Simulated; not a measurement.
# Unfolded bands of TiSi₂

Zhiqinite (TiSi₂), orthorhombic, space group Fddd (No. 70), with a = 4.773 Å, b = 8.236 Å and c = 8.523 Å. The primitive cell is three times as large as that of a simpler lattice with two atoms a cell, if the elements that take turns on its sites are counted as one. Each dot is a state; its area is the share of a small-cell state that it holds at that k. Taken from a PBE calculation by the program (a plane-wave cutoff of 420 eV and 10 × 10 × 10 k-points). Zero is the Fermi level. Labels are those of the small cell's zone, taken as ideal.

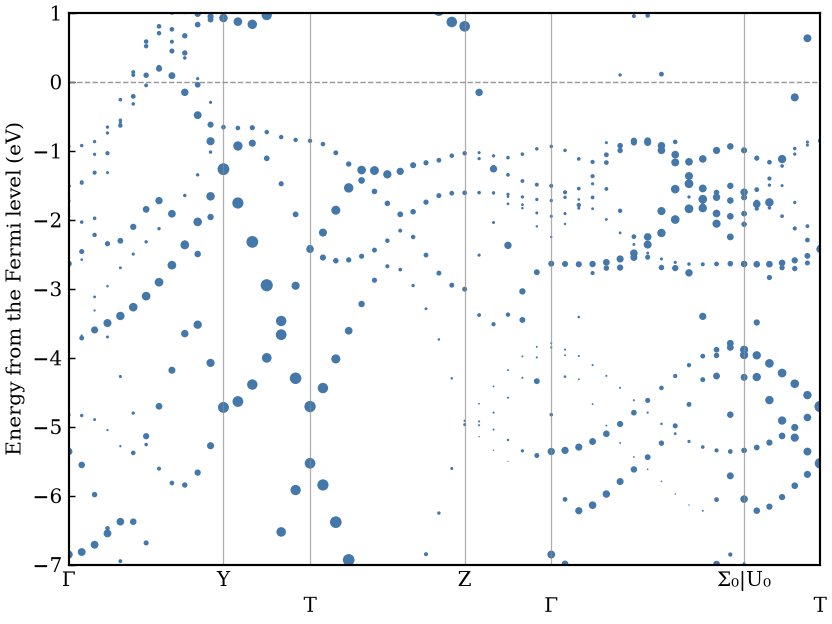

Between −5.0 eV and the Fermi level, 17 % of the weight lies in levels that hold at least 0.8 of a state (levels at one energy counted together), and 44 % in levels under half. Parts of the simple lattice's bands survive, others are split by the order. Deeper bands aren't counted, and may be mixed less or more.

Spin–orbit coupling is left out.

Cost of the run (SCF, states at listed k-points, bands and DOS, PBE, TiSi2, 6 atoms, k-mesh 10×10×10, cutoff 420 eV, dense mesh 14×14×14): 13 s of wall time on 4 threads of Intel Xeon Platinum 8488C (Sapphire Rapids), shared host.
